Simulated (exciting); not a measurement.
# X-ray absorption near the Br K edge of RbBr from the Bethe–Salpeter equation

RbBr (space group Fm3̄m, No. 225), with a = 6.854 Å. The absorbing Br atom has six Rb at 3.43 Å as nearest neighbours. The all-electron program exciting solved the Bethe–Salpeter equation for the Br K edge on LDA bands, with 34 empty bands on 4 × 4 × 4 k-points and a Lorentzian half width of 1.26 eV. The curves differ in how much of the interaction between the excited electron and the core hole they keep.

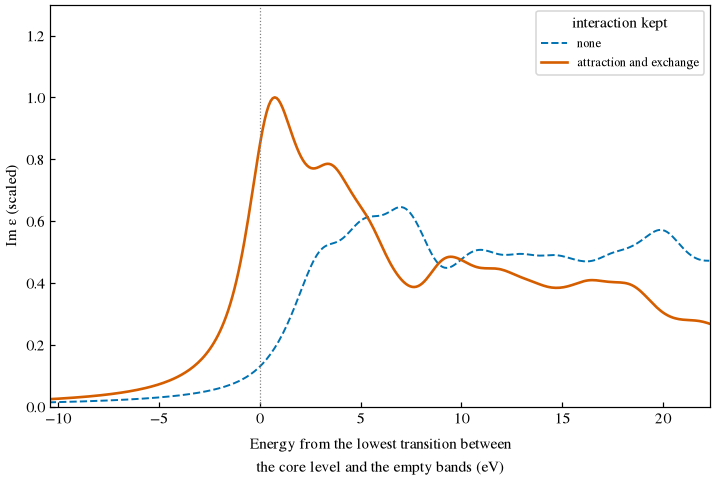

In the range drawn the curve without any interaction is highest at 7.0 eV, the one with the full interaction at 0.7 eV. Of the absorption drawn, the part below 3 eV rises from 11 to 33 %: the attraction between the electron and the hole moves weight down. The first bright line lies 0.3 eV below the plot's zero, too little on such a mesh to tell whether the core hole binds the electron. On 64 k-points such energies aren't converged. Leaving out the exchange part of the interaction changes the curve by at most 1 % of its height. Small wiggles at higher energy come partly from the coarse mesh.

Unless a measurement is named, the values are calculated.

Measured cost of this study's runs, whether or not they are used above (exciting, LDA, LAPW, RbBr, 2 atoms), on shared hosts:

| run | k-mesh | empty bands | hardware | runs | wall time |
| --- | --- | --- | --- | --- | --- |
| SCF | 3×3×3 | – | 4 MPI ranks of Intel Xeon at 2.70GHz | 2 | 20 to 28 s each |
| core-level BSE | 4×4×4 | 34 | 4 MPI ranks of Intel Xeon at 2.70GHz | 1 | 28 min |
| independent-particle core spectrum, from stored matrix elements | 4×4×4 | 34 | 4 threads of Intel Xeon at 2.70GHz | 1 | 3 s |
| core-level BSE without exchange, from stored matrix elements | 4×4×4 | 34 | 4 threads of Intel Xeon at 2.70GHz | 1 | 99 s |

Each time is that of one step. Some steps read the files of earlier runs, which need not all be listed here.
